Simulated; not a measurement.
# NaSe+ (triplet): correlated methods under varied settings

What do other methods and options give for NaSe+ (triplet) at this geometry, and how long do they take?

The runs use an electronic-structure code, Gaussian basis; the settings change from run to run.

29 further runs of the same task are left out: 14 for a known fault of the program, 7 that didn't finish, 8 set aside as unsound or not needed. Runs told in other sessions of the task aren't counted.

### Step 1. The geometry

The geometry is a PBE0/def2-TZVP stationary point (not a proven minimum) of the parent state, kept for this charge and spin. No spin-orbit coupling is included. The filled d shell of Se may be among the frozen orbitals whatever the setting's name suggests.

2 atoms, charge 1, spin multiplicity 3.

Atoms are counted from 1 here; the program's logs count them from 0.

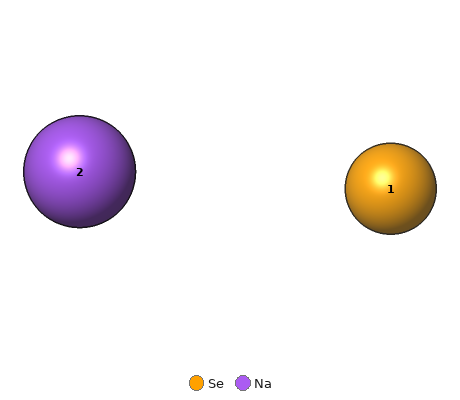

The geometry (selenium orange, sodium purple); atoms are numbered from 1 in the order of the file.

### Step 2. HF (UHF)/def2-SVPD

The input, in.yaml:

```yaml
crystal:
  periodic: [false, false, false]
  atoms:
    - {symbol: Se, position_ang: [0.000000, 0.000000, 0.000000]}
    - {symbol: Na, position_ang: [0.000000, 0.000000, 3.655800]}
basis:
  gaussian: {orbitals: def2-SVPD}
total_charge: 1
magnetization: {spin_polarized: true, initial_magnetization: 2}
hamiltonian: {xc: hf}
output: {forces: true, orbitals: {seedname: orbitals}}
```

Command:

```
$ dft run in.yaml --threads 1 --pin off --events-out ev --progress --plain --max-ram 2393MiB
```

The log of the run:

```text
Functional definition: HF
  name "HF"
  cite "Fock, Z. Phys. 61, 126 (1930) doi:10.1007/BF01340294"
  parent pbe
  exchange = exact_x
  correlation = 0
550 factors; integrals over basis functions are off by at most 4.3e-4 eV
mean field evaluation 1: about -69692.1547 eV, gradient 1.1e1 eV
mean field evaluation 2: about -69692.1580 eV, gradient 1.1e1 eV
mean field evaluation 4: about -69692.7358 eV, gradient 7.3e-1 eV
mean field evaluation 8: about -69692.7430 eV, gradient 1.2e-3 eV
mean field evaluation 16: about -69692.5765 eV, gradient 4.2e-1 eV
mean field evaluation 32: about -69692.4391 eV, gradient 3.6e0 eV
mean field -69692.74301090 eV, -2561.1610662126 hartree, gradient 6.2e-6 eV, S^2 2.010364; 2 other end points of the search recorded, 0 dependent functions left out
the calculation of the forces begins
reference -69692.74301090 eV, -2561.1610662126 hartree; 23, 21 occupied and 36, 38 virtual orbitals, 550 factors
Total energy: -69692.74301090 eV, -2561.1610662126 hartree
Atom 0 at     0.000000     0.000000     0.000000 Å, force     0.000000     0.000000     0.280856 eV/Å
Atom 1 at     0.000000     0.000000     3.655800 Å, force    -0.000000    -0.000000    -0.280856 eV/Å
Dipole moment:    -0.000000    -0.000000     2.413666 e Å
```

It took 1.6 s on 1 thread of Arm Neoverse V1, shared host.

From the report: ⟨S²⟩ of the determinant 2.010 (pure triplet: 2.00).

### Step 3. BCCD on UHF/cc-pVDZ

The input, in.yaml:

```yaml
crystal:
  periodic: [false, false, false]
  atoms:
    - {symbol: Se, position_ang: [0.000000, 0.000000, 0.000000]}
    - {symbol: Na, position_ang: [0.000000, 0.000000, 3.655800]}
basis:
  gaussian: {orbitals: cc-pVDZ, fitting: {mean_field: def2-universal-jkfit}}
total_charge: 1
magnetization: {spin_polarized: true, initial_magnetization: 2}
correlation: {method: bccd, electrons: valence}
```

The command is unchanged.

The log of the run (excerpt; [...] marks lines left out):

```text
Functional definition: HF
  name "HF"
  cite "Fock, Z. Phys. 61, 126 (1930) doi:10.1007/BF01340294"
  parent pbe
[...]
378 factors; integrals over basis functions are off by at most 2.0e-1 eV
[...]
mean field -69701.53727832 eV, -2561.4842495795 hartree, gradient 1.1e-6 eV, S^2 2.009937; 7 other end points of the search recorded, 0 dependent functions left out
determinant -69701.53727832 eV, -2561.4842495795 hartree, with singles and doubles -69704.32343140 eV, -2561.5866388167 hartree
determinant -69701.13330498 eV, -2561.4694038331 hartree, with singles and doubles -69703.91528684 eV, -2561.5716397805 hartree
determinant -69701.53727832 eV, -2561.4842495795 hartree, with singles and doubles -69704.32382315 eV, -2561.5866532133 hartree
determinant -69701.13330498 eV, -2561.4694038331 hartree, with singles and doubles -69703.91574664 eV, -2561.5716566780 hartree
10 core orbitals not correlated: weight in the atoms' cores, before any rotation towards them, 1.000 or more for the frozen orbitals, at most 0.000 for the correlated occupied ones
reference -69701.53727832 eV, -2561.4842495795 hartree; 13, 11 occupied and 22, 24 virtual orbitals, 378 factors
second order -2.37942869 eV of doubles, -0.00000000 eV of singles
cycle   1  -2.78496538 eV  change    1.6e-3 eV  update   8.4e-4
[...]
cycle   4  -2.78485143 eV  change   -1.7e-5 eV  update   2.6e-5
Total energy: -69704.32212975 eV, -2561.5865909819 hartree
```

It took 6 s on 1 thread of Arm Neoverse V1, shared host.

From the report: ⟨S²⟩ of the determinant 2.010 (pure triplet: 2.00); correlation -2.7849 eV; largest double amplitude 0.05.

### Step 4. HF (ROHF)/cc-pVDZ

The input, in.yaml:

```yaml
crystal:
  periodic: [false, false, false]
  atoms:
    - {symbol: Se, position_ang: [0.000000, 0.000000, 0.000000]}
    - {symbol: Na, position_ang: [0.000000, 0.000000, 3.655800]}
basis:
  gaussian: {orbitals: cc-pVDZ}
total_charge: 1
magnetization: {spin_polarized: false, initial_magnetization: 2}
hamiltonian: {xc: hf}
output: {orbitals: {seedname: orbitals}}
```

Same command.

The log of the run:

```text
Functional definition: HF
  name "HF"
  cite "Fock, Z. Phys. 61, 126 (1930) doi:10.1007/BF01340294"
  parent pbe
  exchange = exact_x
  correlation = 0
496 factors; integrals over basis functions are off by at most 3.6e-4 eV
mean field evaluation 1: about -69701.0560 eV, gradient 1.0e1 eV
mean field evaluation 2: about -69701.0582 eV, gradient 1.0e1 eV
mean field evaluation 4: about -69701.4230 eV, gradient 5.0e-1 eV
mean field evaluation 8: about -69701.4253 eV, gradient 4.8e-4 eV
mean field evaluation 16: about -69701.3919 eV, gradient 1.9e0 eV
mean field evaluation 32: about -69701.3954 eV, gradient 3.8e-1 eV
mean field -69701.42534365 eV, -2561.4801360562 hartree, gradient 6.3e-6 eV, S^2 2.000000; 3 other end points of the search recorded, 0 dependent functions left out
reference -69701.42534365 eV, -2561.4801360562 hartree; 23, 21 occupied and 22, 24 virtual orbitals, 496 factors
Total energy: -69701.42534365 eV, -2561.4801360562 hartree
```

Wall time 0.99 s (1 thread of Arm Neoverse V1, shared host).

### Step 5. BCCD(T) on ROHF/cc-pVDZ

in.yaml, as its differences from that of step 4:

```diff
@@ -9,3 +9,3 @@
 magnetization: {spin_polarized: false, initial_magnetization: 2}
-hamiltonian: {xc: hf}
-output: {orbitals: {seedname: orbitals}}
+correlation: {method: bccd_t, electrons: outside_noble_gas}
+scf: {lower_state_search: off}
```

The command is unchanged.

The log of the run (excerpt; [...] marks lines left out):

```text
Functional definition: HF
  name "HF"
  cite "Fock, Z. Phys. 61, 126 (1930) doi:10.1007/BF01340294"
  parent pbe
[...]
496 factors; integrals over basis functions are off by at most 3.6e-4 eV
[...]
mean field -69701.42534365 eV, -2561.4801360562 hartree, gradient 2.1e-6 eV, S^2 2.000000; 0 other end points of the search recorded, 0 dependent functions left out
19 core orbitals not correlated: weight in the atoms' cores, before any rotation towards them, 1.000 or more for the frozen orbitals, at most 0.000 for the correlated occupied ones
reference -69701.42534365 eV, -2561.4801360562 hartree; 4, 2 occupied and 22, 24 virtual orbitals, 496 factors
second order -2.01845139 eV of doubles, -0.06957768 eV of singles
cycle   1  -2.41981146 eV  change   -3.3e-1 eV  update   3.7e-2
[...]
cycle  10  -2.50809812 eV  change    1.4e-6 eV  update   5.6e-6
perturbative correction -0.03053619 eV, -0.0011221842 hartree
Total energy: -69703.96397796 eV, -2561.5734291463 hartree
Checks for a lower state left out: stability, starts, cluster_reference, orbital_swaps, neighbouring_geometries, increment
```

Run time: 0.84 s. Hardware: 1 thread of Arm Neoverse V1, shared host.

From the report: correlation -2.5386 eV; largest double amplitude 0.05.

### Step 6. CCSDT(Q) on ROHF/cc-pVDZ

in.yaml, as its differences from that of step 5:

```diff
@@ -9,3 +9,3 @@
 magnetization: {spin_polarized: false, initial_magnetization: 2}
-correlation: {method: bccd_t, electrons: outside_noble_gas}
+correlation: {method: ccsdt_q, electrons: outside_noble_gas}
 scf: {lower_state_search: off}
```

Launched as before.

The log of the run (excerpt; [...] marks lines left out):

```text
Functional definition: HF
  name "HF"
  cite "Fock, Z. Phys. 61, 126 (1930) doi:10.1007/BF01340294"
  parent pbe
[...]
833 factors; integrals over basis functions are off by at most 1.2e-7 eV
[...]
mean field -69701.42535267 eV, -2561.4801363875 hartree, gradient 1.7e-6 eV, S^2 2.000000; 0 other end points of the search recorded, 0 dependent functions left out
19 core orbitals not correlated: weight in the atoms' cores, before any rotation towards them, 1.000 or more for the frozen orbitals, at most 0.000 for the correlated occupied ones
reference -69701.42535267 eV, -2561.4801363875 hartree; 4, 2 occupied and 22, 24 virtual orbitals, 833 factors
second order -2.01845234 eV of doubles, -0.06957771 eV of singles
cycle   1  -2.41669944 eV  change   -3.3e-1 eV  update   4.0e-2
[...]
cycle  16  -2.54606074 eV  change    5.6e-8 eV  update   6.6e-7
perturbative correction -0.00256871 eV, -0.0000943985 hartree
Total energy: -69703.97398212 eV, -2561.5737967924 hartree
Checks for a lower state left out: stability, starts, cluster_reference, orbital_swaps, neighbouring_geometries, increment
```

It took 3.7 s on 1 thread of Arm Neoverse V1, shared host.

From the report: correlation -2.5486 eV; T1 0.017; largest double amplitude 0.05.

### Step 7. MRCISD+Q(4,7)/cc-pVDZ

in.yaml, as its differences from that of step 6:

```diff
@@ -9,3 +9,4 @@
 magnetization: {spin_polarized: false, initial_magnetization: 2}
-correlation: {method: ccsdt_q, electrons: outside_noble_gas}
+hamiltonian: {pseudopotentials: {relativity: none}}
+correlation: {method: fic_mrcisd_q, electrons: outside_noble_gas, active_space: {window: {electrons: 4, orbitals: 7}}}
 scf: {lower_state_search: off}
```

Launched as before.

The log of the run (excerpt; [...] marks lines left out):

```text
Functional definition: HF
  name "HF"
  cite "Fock, Z. Phys. 61, 126 (1930) doi:10.1007/BF01340294"
  parent pbe
[...]
496 factors; integrals over basis functions are off by at most 3.6e-4 eV
[...]
mean field -69701.42534365 eV, -2561.4801360562 hartree, gradient 2.1e-6 eV, S^2 2.000000; 0 other end points of the search recorded, 0 dependent functions left out
reference -69701.42534365 eV, -2561.4801360562 hartree; 23, 21 occupied and 22, 24 virtual orbitals, 496 factors
state -69702.26631856 eV, -2561.5110413142 hartree
contracted CI cycle   1: correlation 0.00000000 eV, 0.0000000000 hartree, residual 8.87e0 eV
contracted CI cycle   2: correlation -1.56679935 eV, -0.0575788139 hartree, residual 1.66e0 eV
contracted CI cycle   3: correlation -1.63040649 eV, -0.0599163334 hartree, residual 4.87e-1 eV
contracted CI cycle   4: correlation -1.63696548 eV, -0.0601573717 hartree, residual 1.77e-1 eV
contracted CI cycle   5: correlation -1.63795518 eV, -0.0601937425 hartree, residual 7.34e-2 eV
contracted CI cycle   6: correlation -1.63813096 eV, -0.0602002026 hartree, residual 3.08e-2 eV
contracted CI cycle   7: correlation -1.63816046 eV, -0.0602012867 hartree, residual 1.19e-2 eV
contracted CI cycle   8: correlation -1.63816472 eV, -0.0602014430 hartree, residual 4.31e-3 eV
contracted CI cycle   9: correlation -1.63816528 eV, -0.0602014635 hartree, residual 1.67e-3 eV
contracted CI cycle  10: correlation -1.63816536 eV, -0.0602014664 hartree, residual 5.90e-4 eV
state -69702.26631856 eV, -2561.5110413142 hartree; corrected -69703.96571578 eV, -2561.5734930101 hartree
Total energy: -69703.96571578 eV, -2561.5734930101 hartree
Checks for a lower state left out: stability, starts, cluster_reference, orbital_swaps, neighbouring_geometries, increment
```

Wall time 3 s (1 thread of Arm Neoverse V1, shared host).

From the report: 225 determinants; active occupations 1.97, 1.00, 1.00, 0.01, 0.01, 0.01, 0.01.

### Step 8. BCCD on ROHF/cc-pVDZ

The input, in.yaml:

```yaml
crystal:
  periodic: [false, false, false]
  atoms:
    - {symbol: Se, position_ang: [0.000000, 0.000000, 0.000000]}
    - {symbol: Na, position_ang: [0.000000, 0.000000, 3.655800]}
basis:
  gaussian: {orbitals: cc-pVDZ}
total_charge: 1
magnetization: {spin_polarized: false, initial_magnetization: 2}
correlation: {method: bccd, electrons: outside_noble_gas, diis_vectors: 12}
output: {forces: true}
```

Same command.

The log of the run (excerpt; [...] marks lines left out):

```text
Functional definition: HF
  name "HF"
  cite "Fock, Z. Phys. 61, 126 (1930) doi:10.1007/BF01340294"
  parent pbe
[...]
496 factors; integrals over basis functions are off by at most 3.6e-4 eV
[...]
mean field -69701.42534365 eV, -2561.4801360562 hartree, gradient 2.1e-6 eV, S^2 2.000000; 8 other end points of the search recorded, 0 dependent functions left out
[...]
determinant -69701.42534365 eV, -2561.4801360562 hartree, with singles and doubles -69703.93011825 eV, -2561.5721848250 hartree
determinant -69701.03605516 eV, -2561.4658299681 hartree, with singles and doubles -69703.52326498 eV, -2561.5572332431 hartree
determinant -69701.42534365 eV, -2561.4801360562 hartree, with singles and doubles -69703.93189436 eV, -2561.5722500959 hartree
determinant -69701.03605516 eV, -2561.4658299681 hartree, with singles and doubles -69703.52449627 eV, -2561.5572784922 hartree
19 core orbitals not correlated: weight in the atoms' cores, before any rotation towards them, 1.000 or more for the frozen orbitals, at most 0.000 for the correlated occupied ones
reference -69701.42534365 eV, -2561.4801360562 hartree; 4, 2 occupied and 22, 24 virtual orbitals, 496 factors
second order -2.01845139 eV of doubles, -0.06957768 eV of singles
cycle   1  -2.50853754 eV  change   -2.0e-3 eV  update   1.2e-3
[...]
cycle  11  -2.50809825 eV  change   -2.4e-8 eV  update   8.1e-8
[...]
Total energy: -69703.93344190 eV, -2561.5723069669 hartree
Atom 0 at     0.000000     0.000000     0.000000 Å, force     0.000000     0.000000     0.299511 eV/Å
Atom 1 at     0.000000     0.000000     3.655800 Å, force     0.000000     0.000000    -0.299511 eV/Å
Dipole moment:    -0.000000     0.000000     2.408724 e Å
```

It took 4 s on 1 thread of Arm Neoverse V1, shared host.

From the report: correlation -2.5081 eV; largest double amplitude 0.05.

### Step 9. CASSCF(10,7)/def2-mTZVP

The input, in.yaml:

```yaml
crystal:
  periodic: [false, false, false]
  atoms:
    - {symbol: Se, position_ang: [0.000000, 0.000000, 0.000000]}
    - {symbol: Na, position_ang: [0.000000, 0.000000, 3.655800]}
basis:
  gaussian: {orbitals: def2-mTZVP}
total_charge: 1
magnetization: {spin_polarized: false, initial_magnetization: 2}
correlation: {active_space: {window: {electrons: 10, orbitals: 7}}}
```

Same command.

The log of the run:

```text
Functional definition: HF
  name "HF"
  cite "Fock, Z. Phys. 61, 126 (1930) doi:10.1007/BF01340294"
  parent pbe
  exchange = exact_x
  correlation = 0
486 factors; integrals over basis functions are off by at most 1.6e-4 eV
mean field evaluation 1: about -69701.6629 eV, gradient 1.4e1 eV
mean field evaluation 2: about -69701.6653 eV, gradient 1.4e1 eV
mean field evaluation 4: about -69702.0663 eV, gradient 5.9e-1 eV
mean field evaluation 8: about -69702.0698 eV, gradient 3.7e-2 eV
mean field evaluation 16: about -69701.6955 eV, gradient 9.0e-2 eV
mean field evaluation 32: about -69702.0698 eV, gradient 4.7e-2 eV
mean field evaluation 64: about -69701.6955 eV, gradient 1.3e-6 eV
mean field -69702.06980737 eV, -2561.5038196610 hartree, gradient 3.9e-6 eV, S^2 2.000000; 9 other end points of the search recorded, 0 dependent functions left out
reference -69702.06980737 eV, -2561.5038196610 hartree; 23, 21 occupied and 27, 29 virtual orbitals, 486 factors
state -69702.41669357 eV, -2561.5165674939 hartree
Total energy: -69702.41669357 eV, -2561.5165674939 hartree
```

Wall time 10 s (1 thread of Arm Neoverse V1, shared host).

From the report: 441 determinants; active occupations 2.00, 2.00, 1.99, 1.99, 1.00, 1.00, 0.01.

### Step 10. CCSD(T) on ROHF/x2c-TZVPPall

The input, in.yaml:

```yaml
crystal:
  periodic: [false, false, false]
  atoms:
    - {symbol: Se, position_ang: [0.000000, 0.000000, 0.000000]}
    - {symbol: Na, position_ang: [0.000000, 0.000000, 3.655800]}
basis:
  gaussian: {orbitals: x2c-TZVPPall}
total_charge: 1
magnetization: {spin_polarized: false, initial_magnetization: 2}
correlation: {method: ccsd_t, electrons: outside_noble_gas}
accuracy: high
```

The command is unchanged.

The log of the run (excerpt; [...] marks lines left out):

```text
Functional definition: HF
  name "HF"
  cite "Fock, Z. Phys. 61, 126 (1930) doi:10.1007/BF01340294"
  parent pbe
[...]
1059 factors; integrals over basis functions are off by at most 4.5e-9 eV
[...]
mean field -70476.69091244 eV, -2589.9706202154 hartree, gradient 2.4e-8 eV, S^2 2.000000; 9 other end points of the search recorded, 0 dependent functions left out
[...]
determinant -70476.69091244 eV, -2589.9706202154 hartree, with singles and doubles -70480.05246413 eV, -2590.0941549615 hartree
determinant -70476.32637280 eV, -2589.9572236308 hartree, with singles and doubles -70479.69412270 eV, -2590.0809861566 hartree
determinant -70476.69091244 eV, -2589.9706202154 hartree, with singles and doubles -70480.04075260 eV, -2590.0937245706 hartree
determinant -70476.32637280 eV, -2589.9572236308 hartree, with singles and doubles -70479.68280265 eV, -2590.0805701527 hartree
[...]
19 core orbitals not correlated: weight in the atoms' cores, before any rotation towards them, 1.000 or more for the frozen orbitals, at most 0.000 for the correlated occupied ones
reference -70476.69091244 eV, -2589.9706202154 hartree; 4, 2 occupied and 57, 59 virtual orbitals, 1059 factors
second order -2.79306573 eV of doubles, -0.08479809 eV of singles
cycle   1  -3.34984019 eV  change   -3.2e-8 eV  update   2.1e-6
[...]
cycle  13  -3.34984035 eV  change  -3.5e-10 eV  update  4.4e-10
perturbative correction -0.10426020 eV, -0.0038314918 hartree
Total energy: -70480.14501300 eV, -2590.0975560697 hartree
Relativity: scalar
```

It took 20 s on 1 thread of Arm Neoverse V1, shared host; peak memory 0.36 GiB.

From the report: correlation -3.4541 eV; T1 0.016; largest double amplitude 0.04.

### Step 11. The runs in one table

Where basis and cores are those of an earlier FCI/cc-pVDZ run (-69703.9742 eV), and the records show the same count of frozen orbitals and kind of state, the miss against it is given; a blank cell means that this couldn't be shown.

| level | correlated | functions | energy (eV) | from FCI (meV) | time |
| --- | --- | --- | --- | --- | --- |
| HF (UHF)/def2-SVPD |  | 59 | -69692.7430 |  | 1.6 s |
| BCCD on UHF/cc-pVDZ | valence | 45 | -69704.3221 |  | 6 s |
| HF (ROHF)/cc-pVDZ |  | 45 | -69701.4253 | 2548.8 | 0.99 s |
| BCCD(T) on ROHF/cc-pVDZ | outside noble gas | 45 | -69703.9640 | 10.2 | 0.84 s |
| CCSDT(Q) on ROHF/cc-pVDZ | outside noble gas | 45 | -69703.9740 | 0.2 | 3.7 s |
| MRCISD+Q(4,7)/cc-pVDZ | outside noble gas | 45 | -69703.9657 |  | 3 s |
| BCCD on ROHF/cc-pVDZ | outside noble gas | 45 | -69703.9334 | 40.7 | 4 s |
| CASSCF(10,7)/def2-mTZVP |  | 50 | -69702.4167 |  | 10 s |
| CCSD(T) on ROHF/x2c-TZVPPall | outside noble gas | 80 | -70480.1450 |  | 20 s |

### Step 12. Results

```
quantity                               value
    runs                                   9
quickest     BCCD(T) on ROHF/cc-pVDZ, 0.84 s
 slowest  CCSD(T) on ROHF/x2c-TZVPPall, 20 s
```

What this shows: Total energies in different bases, with other cores or another treatment of relativity can't be set against each other. «valence» and «outside noble gas» are the program's key words; the logs give how many orbitals each freezes, and for Ga to Kr the 3d shell needn't follow the word's plain sense. CCSD(T) on ROHF/x2c-TZVPPall took 23 times as long as BCCD(T) on ROHF/cc-pVDZ; the jobs differ in more than the method. Among the correlated runs with a miss given, it spans +0 to +41 meV. Hartree-Fock, CASSCF and CASCI lack dynamic correlation by design.
